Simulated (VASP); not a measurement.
# Which magnetic order does Cr4InCuSe8 take?, part 2 of 3

Wanted: the lowest of several collinear orders of Cr4InCuSe8. The start is a computed cell from the Materials Project.

VASP 6.6.1, plane waves and PAW; the level of theory is named at each step.

Still holding for the runs below: The magnetic state follows from one typed start and may not be the lowest.

So far: Set-up; Magnetic order, start order ferro.

### 2. Magnetic order, start order ferro (continued)

Level of this step: PBE, DFT+U (Cr d 3.5 eV, Cu d 6 eV), spin-polarised, from parallel moments; plane waves and PAW (Cr_pv, In_d, Cu, Se) (VASP).

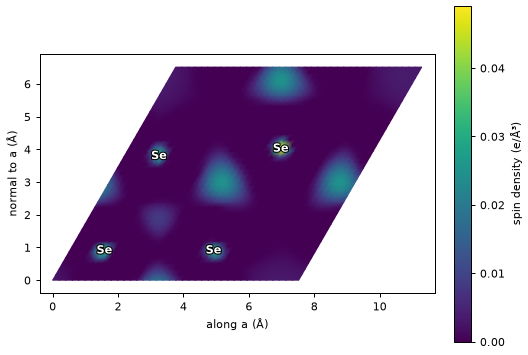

Spin density in the ac plane at fractional y = 0.139, with atoms of Se within 0.2 Å of it.

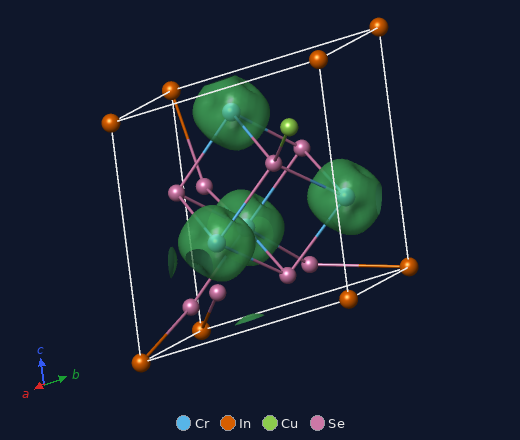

Surface of spin density = 0.19 e/Å³, which holds about 70 % of the integral of its size. Bonds to atoms that aren't drawn are left out.

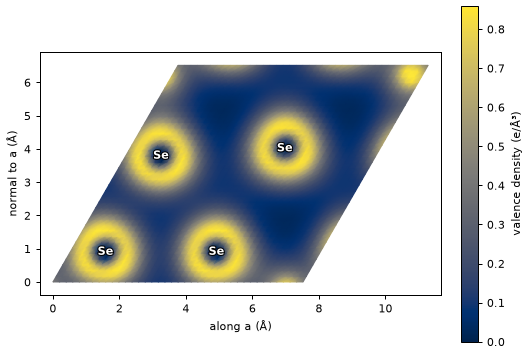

Valence density in the ac plane at fractional y = 0.139, with atoms of Se within 0.2 Å of it. It is the smooth field of the valence electrons, not physical close to the nuclei.

The largest moment at the end is 3.26 μB, and the moments of the cell sum to 11.98 μB.

### 3. Magnetic order, start order ferri

This step: PBE, DFT+U (Cr d 3.5 eV, Cu d 6 eV), spin-polarised, from moments of both signs; plane waves and PAW (Cr_pv, In_d, Cu, Se) (VASP 6.6.1).

Input file INCAR:

```
SYSTEM = Cr4InCuSe8
PREC = Normal
ENCUT = 360
EDIFF = 1E-06
NELM = 150
ISMEAR = -1
SIGMA = 0.05
LREAL = .FALSE.
ALGO = Normal
GGA = PE
NBANDS = 79
ISPIN = 2
MAGMOM = 3 3 -3 -3 0 1 0 0 0 0 0 0 0 0
LDAU = .TRUE.
LDAUTYPE = 2
LDAUL = 2 -1 2 -1
LDAUU = 3.5 0 6 0
LDAUJ = 0 0 0 0
LDAUPRINT = 1
LASPH = .TRUE.
LMAXMIX = 4
LORBIT = 11
LWAVE = .FALSE.
LCHARG = .TRUE.
KPAR = 4
AMIX = 0.2
BMIX = 1E-04
AMIX_MAG = 0.8
BMIX_MAG = 1E-04
```

Input file POSCAR:

```
Cr4InCuSe8
1.0
    0.0000000000      5.3193774800      5.3193774800
    5.3193774800      0.0000000000      5.3193774800
    5.3193774800      5.3193774800      0.0000000000
Cr In Cu Se
4 1 1 8
Direct
    0.8613274600      0.3795575100      0.3795575100
    0.3795575100      0.3795575100      0.8613274600
    0.3795575100      0.3795575100      0.3795575100
    0.3795575100      0.8613274600      0.3795575100
    0.0000000000      0.0000000000      0.0000000000
    0.7500000000      0.7500000000      0.7500000000
    0.6169255000      0.1492235000      0.6169255000
    0.1391338300      0.1391338300      0.1391338300
    0.1391338300      0.1391338300      0.5825985100
    0.1391338300      0.5825985100      0.1391338300
    0.1492235000      0.6169255000      0.6169255000
    0.6169255000      0.6169255000      0.6169255000
    0.5825985100      0.1391338300      0.1391338300
    0.6169255000      0.6169255000      0.1492235000
```

Input file KPOINTS:

```
Automatic mesh
0
Gamma
4 4 4
0 0 0
```

Potentials, in the order of the species: Cr_pv, In_d, Cu and Se (PBE family, release 64).

The run is started by

```bash
$ mpirun -np 4 vasp_std
```

The log of the run:

```text
[... set-up lines as in an earlier step ...]
 entering main loop
       N       E                     dE             d eps       ncg     rms          rms(c)
DAV:   1     0.115657650377E+04    0.11566E+04   -0.46649E+04  6368   0.121E+03
DAV:   2     0.100613227526E+03   -0.10560E+04   -0.10073E+04  5720   0.385E+02
DAV:   3    -0.586829298218E+02   -0.15930E+03   -0.14843E+03  7031   0.153E+02
DAV:   4    -0.698388779965E+02   -0.11156E+02   -0.10970E+02  7352   0.424E+01
DAV:   5    -0.703735298411E+02   -0.53465E+00   -0.53336E+00  8472   0.996E+00    0.259E+01
DAV:   6    -0.686601350162E+02    0.17134E+01   -0.34005E+01  7801   0.335E+01    0.157E+01
DAV:   7    -0.689813716055E+02   -0.32124E+00   -0.48125E+00  8123   0.269E+01    0.101E+01
DAV:   8    -0.691326235933E+02   -0.15125E+00   -0.15887E+00  8672   0.126E+01    0.706E+00
DAV:   9    -0.692404577567E+02   -0.10783E+00   -0.47969E-01  6912   0.316E+00    0.424E+00
DAV:  10    -0.692742627139E+02   -0.33805E-01   -0.82354E-02  7952   0.304E+00    0.162E+00
DAV:  11    -0.692845201061E+02   -0.10257E-01   -0.27351E-02  8489   0.185E+00    0.437E-01
DAV:  12    -0.692855403583E+02   -0.10203E-02   -0.49385E-03  8080   0.422E-01    0.267E-01
DAV:  13    -0.692858295698E+02   -0.28921E-03   -0.15268E-03  7568   0.208E-01    0.161E-01
DAV:  14    -0.692860173412E+02   -0.18777E-03   -0.51205E-04  7280   0.119E-01    0.107E-01
DAV:  15    -0.692861145173E+02   -0.97176E-04   -0.11200E-04  9144   0.801E-02    0.580E-02
DAV:  16    -0.692861525476E+02   -0.38030E-04   -0.46491E-05  8456   0.388E-02    0.216E-02
DAV:  17    -0.692861530714E+02   -0.52381E-06   -0.12320E-05  6872   0.166E-02    0.832E-03
DAV:  18    -0.692861540309E+02   -0.95950E-06   -0.30832E-06  5624   0.122E-02
   1 F= -.69286154E+02 E0= -.69285953E+02  d E =-.402386E-03  mag=    -0.0000
```

It took 91 s on 4 MPI ranks of Intel Xeon 6975P-C (Granite Rapids), shared host; peak memory 2 GiB; 5.9 min of CPU time.

Parts of OUTCAR (step 3):

```text
The static configuration has the point symmetry T_d .

 Found     18 irreducible k-points:

   k-points           NKPTS =     18   k-points in BZ     NKDIM =     18   number of bands    NBANDS=     79

   NELECT =     120.0000    total number of electrons

atom =   1  type =  1  l = 2

 onsite density matrix

spin component  1

  0.9130  0.0037  0.0046 -0.0034 -0.0024
  0.0037  0.9130  0.0044  0.0034 -0.0028
  0.0046  0.0044  0.4201 -0.0051  0.0109
 -0.0034  0.0034 -0.0051  0.9100 -0.0088
 -0.0024 -0.0028  0.0109 -0.0088  0.4327

spin component  2

  0.0254 -0.0005 -0.0014  0.0003 -0.0004
 -0.0005  0.0254 -0.0003 -0.0003  0.0014
 -0.0014 -0.0003  0.1901 -0.0001 -0.0048
  0.0003 -0.0003 -0.0001  0.0287 -0.0002
 -0.0004  0.0014 -0.0048 -0.0002  0.1846

 occupancies and eigenvectors

  o =  0.0249  v =  0.0000  0.0000  0.0000  0.0000  0.0000  0.7071  0.7071  0.0071  0.0000 -0.0041      0.0000  0.0000  0.0000  0.0000  0.0000  0.0000  0.0000  0.0000  0.0000  0.0000
  o =  0.0259  v =  0.0000  0.0000  0.0000  0.0000  0.0000 -0.6999  0.6999 -0.0046  0.1418 -0.0080      0.0000  0.0000  0.0000  0.0000  0.0000  0.0000  0.0000  0.0000  0.0000  0.0000
  o =  0.0288  v =  0.0000  0.0000  0.0000  0.0000  0.0000  0.1003 -0.1003  0.0015  0.9899  0.0025      0.0000  0.0000  0.0000  0.0000  0.0000  0.0000  0.0000  0.0000  0.0000  0.0000
  o =  0.1819  v =  0.0000  0.0000  0.0000  0.0000  0.0000 -0.0068  0.0068  0.5000 -0.0016  0.8660      0.0000  0.0000  0.0000  0.0000  0.0000  0.0000  0.0000  0.0000  0.0000  0.0000
  o =  0.1929  v =  0.0000  0.0000  0.0000  0.0000  0.0000  0.0058  0.0058 -0.8660 -0.0000  0.5000      0.0000  0.0000  0.0000  0.0000  0.0000  0.0000  0.0000  0.0000  0.0000  0.0000
  o =  0.4137  v = -0.0104 -0.0104  0.8659 -0.0000 -0.4999  0.0000  0.0000  0.0000  0.0000  0.0000      0.0000  0.0000  0.0000  0.0000  0.0000  0.0000  0.0000  0.0000  0.0000  0.0000
  o =  0.4388  v = -0.0003  0.0003  0.4999  0.0215  0.8658  0.0000  0.0000  0.0000  0.0000  0.0000      0.0000  0.0000  0.0000  0.0000  0.0000  0.0000  0.0000  0.0000  0.0000  0.0000
  o =  0.9050  v =  0.5247 -0.5247 -0.0070  0.6702 -0.0122  0.0000  0.0000  0.0000  0.0000  0.0000      0.0000  0.0000  0.0000  0.0000  0.0000  0.0000  0.0000  0.0000  0.0000  0.0000
  o =  0.9145  v = -0.4740  0.4740 -0.0081  0.7419 -0.0140  0.0000  0.0000  0.0000  0.0000  0.0000      0.0000  0.0000  0.0000  0.0000  0.0000  0.0000  0.0000  0.0000  0.0000  0.0000
  o =  0.9168  v = -0.7070 -0.7070 -0.0127 -0.0000  0.0073  0.0000  0.0000  0.0000  0.0000  0.0000      0.0000  0.0000  0.0000  0.0000  0.0000  0.0000  0.0000  0.0000  0.0000  0.0000

atom =   2  type =  1  l = 2

 onsite density matrix

spin component  1

  0.9130  0.0037 -0.0046  0.0034  0.0024
  0.0037  0.9130 -0.0044 -0.0034  0.0028
 -0.0046 -0.0044  0.4201 -0.0051  0.0109
  0.0034 -0.0034 -0.0051  0.9100 -0.0088
  0.0024  0.0028  0.0109 -0.0088  0.4327

spin component  2

  0.0254 -0.0005  0.0014 -0.0003  0.0004
 -0.0005  0.0254  0.0003  0.0003 -0.0014
  0.0014  0.0003  0.1901 -0.0001 -0.0048
 -0.0003  0.0003 -0.0001  0.0287 -0.0002
  0.0004 -0.0014 -0.0048 -0.0002  0.1846

 occupancies and eigenvectors

  o =  0.0249  v =  0.0000  0.0000  0.0000  0.0000  0.0000 -0.7071 -0.7071  0.0071  0.0000 -0.0041      0.0000  0.0000  0.0000  0.0000  0.0000  0.0000  0.0000  0.0000  0.0000  0.0000
  o =  0.0259  v =  0.0000  0.0000  0.0000  0.0000  0.0000  0.6999 -0.6999 -0.0046  0.1418 -0.0080      0.0000  0.0000  0.0000  0.0000  0.0000  0.0000  0.0000  0.0000  0.0000  0.0000
  o =  0.0288  v =  0.0000  0.0000  0.0000  0.0000  0.0000 -0.1003  0.1003  0.0015  0.9899  0.0025      0.0000  0.0000  0.0000  0.0000  0.0000  0.0000  0.0000  0.0000  0.0000  0.0000
  o =  0.1819  v =  0.0000  0.0000  0.0000  0.0000  0.0000  0.0068 -0.0068  0.5000 -0.0016  0.8660      0.0000  0.0000  0.0000  0.0000  0.0000  0.0000  0.0000  0.0000  0.0000  0.0000
  o =  0.1929  v =  0.0000  0.0000  0.0000  0.0000  0.0000 -0.0058 -0.0058 -0.8660  0.0000  0.5000      0.0000  0.0000  0.0000  0.0000  0.0000  0.0000  0.0000  0.0000  0.0000  0.0000
  o =  0.4137  v = -0.0104 -0.0104 -0.8659  0.0000  0.4999  0.0000  0.0000  0.0000  0.0000  0.0000      0.0000  0.0000  0.0000  0.0000  0.0000  0.0000  0.0000  0.0000  0.0000  0.0000
  o =  0.4388  v =  0.0003 -0.0003  0.4999  0.0215  0.8658  0.0000  0.0000  0.0000  0.0000  0.0000      0.0000  0.0000  0.0000  0.0000  0.0000  0.0000  0.0000  0.0000  0.0000  0.0000
  o =  0.9050  v =  0.5247 -0.5247  0.0070 -0.6702  0.0122  0.0000  0.0000  0.0000  0.0000  0.0000      0.0000  0.0000  0.0000  0.0000  0.0000  0.0000  0.0000  0.0000  0.0000  0.0000
  o =  0.9145  v = -0.4740  0.4740  0.0081 -0.7419  0.0140  0.0000  0.0000  0.0000  0.0000  0.0000      0.0000  0.0000  0.0000  0.0000  0.0000  0.0000  0.0000  0.0000  0.0000  0.0000
  o =  0.9168  v = -0.7070 -0.7070  0.0127 -0.0000 -0.0073  0.0000  0.0000  0.0000  0.0000  0.0000      0.0000  0.0000  0.0000  0.0000  0.0000  0.0000  0.0000  0.0000  0.0000  0.0000

atom =   3  type =  1  l = 2

 onsite density matrix

spin component  1

  0.0254  0.0005  0.0014  0.0003  0.0004
  0.0005  0.0254 -0.0003  0.0003  0.0014
  0.0014 -0.0003  0.1901  0.0001 -0.0047
  0.0003  0.0003  0.0001  0.0287  0.0002
  0.0004  0.0014 -0.0047  0.0002  0.1846

spin component  2

  0.9130 -0.0037 -0.0046 -0.0034  0.0024
[...]
o =  0.9476  v =  0.0000  0.0000  0.0000  0.0000  0.0000 -0.7071 -0.7071 -0.0000  0.0000  0.0000      0.0000  0.0000  0.0000  0.0000  0.0000  0.0000  0.0000  0.0000  0.0000  0.0000
  o =  0.9486  v =  0.0000 -0.0000 -0.8660 -0.0000  0.5000  0.0000  0.0000  0.0000  0.0000  0.0000      0.0000  0.0000  0.0000  0.0000  0.0000  0.0000  0.0000  0.0000  0.0000  0.0000
  o =  0.9486  v =  0.0000  0.0000  0.0000  0.0000  0.0000  0.0000  0.0000 -0.8660 -0.0000  0.5000      0.0000  0.0000  0.0000  0.0000  0.0000  0.0000  0.0000  0.0000  0.0000  0.0000
  o =  0.9530  v =  0.0000  0.0000  0.0000  0.0000  0.0000  0.0000 -0.0000  0.3753 -0.6608  0.6500      0.0000  0.0000  0.0000  0.0000  0.0000  0.0000  0.0000  0.0000  0.0000  0.0000
  o =  0.9530  v =  0.0000  0.0000  0.3753  0.6608  0.6500  0.0000  0.0000  0.0000  0.0000  0.0000      0.0000  0.0000  0.0000  0.0000  0.0000  0.0000  0.0000  0.0000  0.0000  0.0000

 E-fermi :   4.7934

 spin component 1
 k-point     1 :       0.0000    0.0000    0.0000
  band No.  band energies     occupation
    ...
     56       3.1807      1.00000
     57       3.2778      1.00000
     58       4.4755      0.99827
     59       4.5032      0.99699
     60       4.5594      0.99079
     61       5.0770      0.00343
     62       6.1585      0.00000
     63       6.2806      0.00000
     64       6.2840      0.00000
     65       6.5191      0.00000
    ...

 k-point     2 :       0.2500    0.0000    0.0000
  band No.  band energies     occupation
    ...
     56       3.2295      1.00000
     57       3.3210      1.00000
     58       3.6408      1.00000
     59       4.3482      0.99986
     60       4.4182      0.99945
     61       5.7141      0.00000
     62       5.8783      0.00000
     63       6.1936      0.00000
     64       6.2432      0.00000
     65       6.2898      0.00000
    ...

 k-point     3 :       0.0000    0.2500    0.0000
  band No.  band energies     occupation
    ...
     56       3.2545      1.00000
     57       3.3888      1.00000
     58       3.6090      1.00000
     59       4.3247      0.99992
     60       4.4125      0.99951
     61       5.4615      0.00000
     62       5.9446      0.00000
     63       6.1822      0.00000
     64       6.2468      0.00000
     65       6.2975      0.00000
    ...

 k-point     4 :       0.5000    0.0000    0.0000
  band No.  band energies     occupation
    ...
     56       3.2203      1.00000
     57       3.5829      1.00000
     58       3.6004      1.00000
     59       4.0283      1.00000
     60       4.1098      1.00000
     61       5.6929      0.00000
     62       5.8107      0.00000
     63       6.0020      0.00000
     64       6.1811      0.00000
     65       6.4967      0.00000
    ...

  Total        6.1689745      6.5241826      6.1689745      0.0000000      0.0000000      0.0023861
  in kB       32.8330429     34.7235617     32.8330429      0.0000000      0.0000000      0.0126997
  external PRESSURE =      33.4632158 kB  Pullay stress =       0.0000000 kB

 POSITION                                       TOTAL-FORCE (eV/Angst)
 -----------------------------------------------------------------------------------
      4.03802      6.60074      6.60074         0.060006     -0.075204     -0.060006
      6.60074      6.60074      4.03802        -0.060006     -0.075204      0.060006
      4.03802      4.03802      4.03802         0.059751      0.074899      0.059751
      6.60074      4.03802      6.60074        -0.059751      0.074899     -0.059751
      0.00000      0.00000      0.00000        -0.000000      0.000014     -0.000000
      7.97907      7.97907      7.97907        -0.000000      0.000424     -0.000000
      4.07544      6.56332      4.07544        -0.172909      0.223752     -0.172909
      1.48021      1.48021      1.48021        -0.031921     -0.031657     -0.031921
      3.83917      3.83917      1.48021         0.031943      0.031814     -0.031943
      3.83917      1.48021      3.83917         0.031921     -0.031657      0.031921
      6.56332      4.07544      4.07544         0.172942     -0.223823     -0.172942
      6.56332      6.56332      6.56332         0.172909      0.223752      0.172909
      1.48021      3.83917      3.83917        -0.031943      0.031814      0.031943
      4.07544      4.07544      6.56332        -0.172942     -0.223823      0.172942
 -----------------------------------------------------------------------------------
    total drift:                                0.000081     -0.000520      0.000089

  FREE ENERGIE OF THE ION-ELECTRON SYSTEM (eV)
  ---------------------------------------------------
  free  energy   TOTEN  =       -69.2861540309 eV

  energy  without entropy=      -69.2857516450  energy(sigma->0) =      -69.28595284

 total charge
# of ion       s       p       d       tot
------------------------------------------
    1        0.275   6.251   4.020  10.545
    2        0.275   6.251   4.020  10.545
    3        0.275   6.251   4.020  10.545
    4        0.275   6.251   4.020  10.545
    5        0.823   0.697   9.915  11.434
    6        0.326   0.277   9.456  10.059
    7        1.444   2.418   0.036   3.898
    8        1.448   2.427   0.032   3.907
    9        1.448   2.427   0.032   3.907
   10        1.448   2.427   0.032   3.907
   11        1.444   2.418   0.036   3.898
   12        1.444   2.418   0.036   3.898
   13        1.448   2.427   0.032   3.907
   14        1.444   2.418   0.036   3.898
--------------------------------------------------
tot         13.818  45.355  35.720  94.893

 magnetization (x)
# of ion       s       p       d       tot
------------------------------------------
    1        0.030   0.030   3.126   3.186
    2        0.030   0.030   3.126   3.186
    3       -0.030  -0.030  -3.126  -3.186
    4       -0.030  -0.030  -3.126  -3.186
    5        0.000  -0.000  -0.000  -0.000
    6       -0.000  -0.000   0.000   0.000
    7       -0.003  -0.056   0.002  -0.057
    8       -0.002  -0.037   0.002  -0.037
    9        0.002   0.037  -0.002   0.037
   10       -0.002  -0.037   0.002  -0.037
   11        0.003   0.056  -0.002   0.057
   12       -0.003  -0.056   0.002  -0.057
   13        0.002   0.037  -0.002   0.037
   14        0.003   0.056  -0.002   0.057
--------------------------------------------------
tot          0.000   0.000   0.000   0.000

[... 6 parts as in an earlier step ...]

[... 9 further parts left out ...]
```

This step gave:

| Item | Value |
| --- | --- |
| electronic cycles | 18 |
| free energy (TOTEN) | -69.2862 eV |
| energy at zero smearing | -69.2860 eV |
| Fermi energy | 4.793 eV |
| gap on the k-mesh | 0.4944 eV |
| least direct gap on the k-mesh | 0.5176 eV |

Spin moment in the PAW sphere by atom:

```tsv
atom	spin moment in the PAW sphere (μB)
Cr1	3.19
Cr2	3.19
Cr3	-3.19
Cr4	-3.19
In5	0.00
Cu6	0.00
Se7	-0.06
Se8	-0.04
Se9	0.04
Se10	-0.04
Se11	0.06
Se12	-0.06
Se13	0.04
Se14	0.06
```

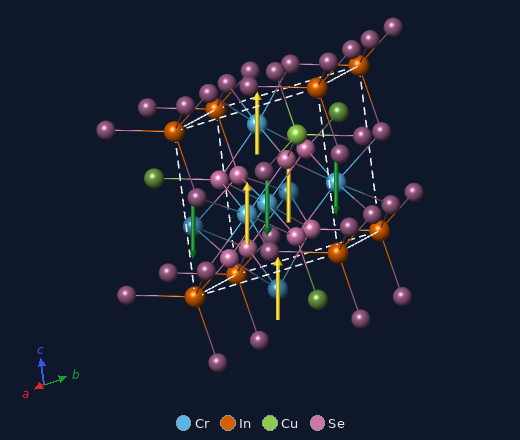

Spin moment in the PAW sphere as arrows, the longest 3.19 μB. Up and down stand for the sign. Arrows give size and sign along the axis of quantisation, drawn up and down the page. The two directions have two colours. Some periodic images of atoms are drawn too.

Force by atom:

```tsv
atom	x (eV/Å)	y (eV/Å)	z (eV/Å)	size
Cr1	0.060	-0.075	-0.060	0.113
Cr2	-0.060	-0.075	0.060	0.113
Cr3	0.060	0.075	0.060	0.113
Cr4	-0.060	0.075	-0.060	0.113
In5	0.000	0.000	0.000	0.000
Cu6	0.000	0.000	0.000	0.000
Se7	-0.173	0.224	-0.173	0.331
Se8	-0.032	-0.032	-0.032	0.055
Se9	0.032	0.032	-0.032	0.055
Se10	0.032	-0.032	0.032	0.055
Se11	0.173	-0.224	-0.173	0.332
Se12	0.173	0.224	0.173	0.331
Se13	-0.032	0.032	0.032	0.055
Se14	-0.173	-0.224	0.173	0.332
```

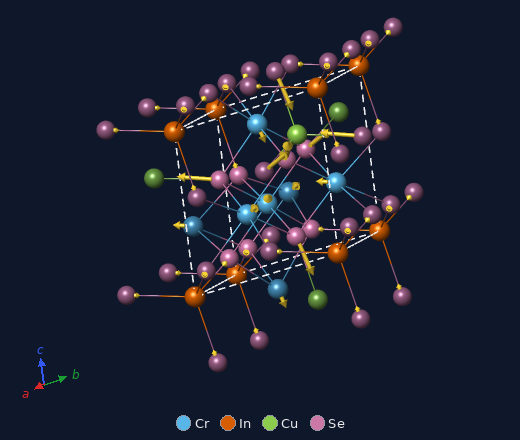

Force as arrows, the longest 0.332 eV/Å. Some periodic images of atoms are drawn too.

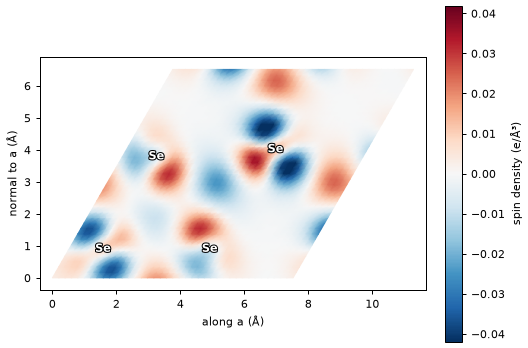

Spin density in the ac plane at fractional y = 0.139, with atoms of Se within 0.2 Å of it.

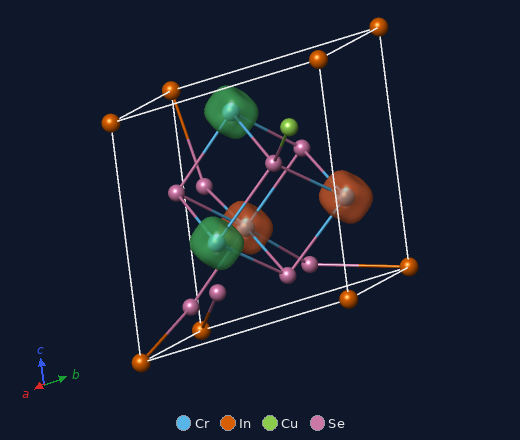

Surfaces of spin density = ±0.85 e/Å³, which hold about 50 % of the integral of its size. The two colours are the two signs. Bonds to atoms that aren't drawn are left out.

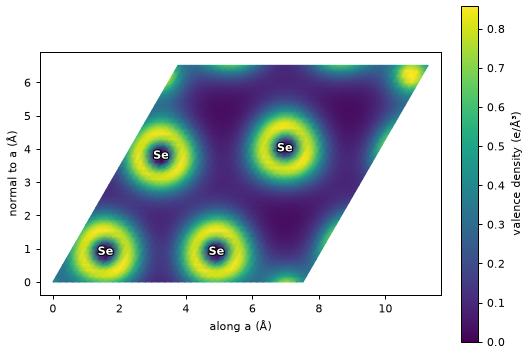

Valence density in the ac plane at fractional y = 0.139, with atoms of Se within 0.2 Å of it. It is the smooth field of the valence electrons, not physical close to the nuclei.

The largest moment at the end is 3.19 μB, and the moments of the cell sum to 0.00 μB.

(Continued in part 3 of 3.)

[Lines on the potential files, build, host, timing and source positions are cut from VASP's logs without a mark.]

[Logs are printed without paths, hosts, clocks, repeated set-up lines and the standing remarks that a program may print on its own settings, such as how far it seeks lower states.]

[Hosts, paths, dates, database ids (printed as entryN), source tags and the programs' standing remarks are cut or masked in the printed files.]

[Runs that stopped without an error message from VASP are left out.]

[In band tables of VASP the shares of atoms and orbitals are scaled to a sum of 1 inside the atoms' spheres.]
